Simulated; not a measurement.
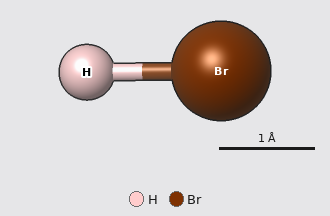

Figure 1. The structure (ball-and-stick view, seen on its broad side).

# Run report: HBr, single-point calculation

- system: HBr
- method: RKS wB97X-V/def2-TZVPP

The geometry comes from this level: PBE0-D4/def2-TZVP.

Input:
```yaml
crystal:
  periodic: [false, false, false]
  atoms:
    - {symbol: H, position_ang: [1.772028, 0.802785, 1.051148]}
    - {symbol: Br, position_ang: [0.626883, 1.586132, 1.356016]}
basis:
  gaussian: {orbitals: def2-TZVPP}
hamiltonian: {xc: {name: wB97X-V}}
```

Machine: 8 threads of AMD EPYC, 31 GiB of memory available, shared host.

Run as:
```bash
dft run in.yaml --threads 8 --pin off --events-out ev --progress --plain --max-ram 19148MiB
```

The program's output:
```
Functional definition: wB97X-V
  name "wB97X-V"
  cite "Mardirossian & Head-Gordon, Phys. Chem. Chem. Phys. 16, 9904 (2014) doi:10.1039/C3CP54374A"
  cite "Becke, J. Chem. Phys. 107, 8554 (1997) doi:10.1063/1.475007"
  cite "Vydrov & Van Voorhis, J. Chem. Phys. 133, 244103 (2010) doi:10.1063/1.3521275"
  parameter omega = 0.3/bohr
  parameter cx = 0.167
  parameter cx1 = 0.603
  parameter cx2 = 1.194
  parameter css0 = 0.556
  parameter css1 = -0.257
  parameter cos0 = 1.219
  parameter cos1 = -1.850
  parameter b = 6.0
  parameter c = 0.01
  exchange = spin_sum(e_x_unif_sr(omega)*poly(b97_u_x, 1 - cx, cx1, cx2)) + cx*exact_x_sr(omega) + exact_x_lr(omega)
  correlation = spin_sum(e_c_pw_same_spin*poly(b97_u_same, css0, css1))
      + integral(e_c_pw_opposite_spin*poly(b97_u_opposite, cos0, cos1)) + vv10(b, c)
472 factors; their error is unknown
72 factors; integrals over basis functions are off by at most 1.1e-4 eV
mean field evaluation 1: about -70055.7564 eV, gradient 8.8e0 eV
mean field evaluation 2: about -70055.9672 eV, gradient 4.0e0 eV
mean field evaluation 4: about -70056.0091 eV, gradient 3.2e-1 eV
mean field evaluation 8: about -70056.2963 eV, gradient 6.6e-3 eV
mean field -70056.29632242 eV, -2574.5214039859 hartree, gradient 1.2e-5 eV, S^2 0.000000; 0 other end points of the search recorded, 0 dependent functions left out
reference -70056.29632136 eV, -2574.5214039467 hartree; 18, 18 occupied and 44, 44 virtual orbitals, 472 factors
Total energy: -70056.29632136 eV, -2574.5214039467 hartree
```

Key numbers:

```json
{"quantity": "outcome", "value": "converged"}
{"quantity": "total energy", "value": "−70056.2963 eV"}
{"quantity": "SCF solution under orbital rotations", "value": "stable"}
{"quantity": "peak memory", "value": "0.49 GiB"}
```

Cost: the wB97X-V/def2-TZVPP run behind this (2 atoms in its input) took 0.35 s of wall time on 8 threads of AMD EPYC 7R43. The machine was shared with other jobs. The program was a development build.
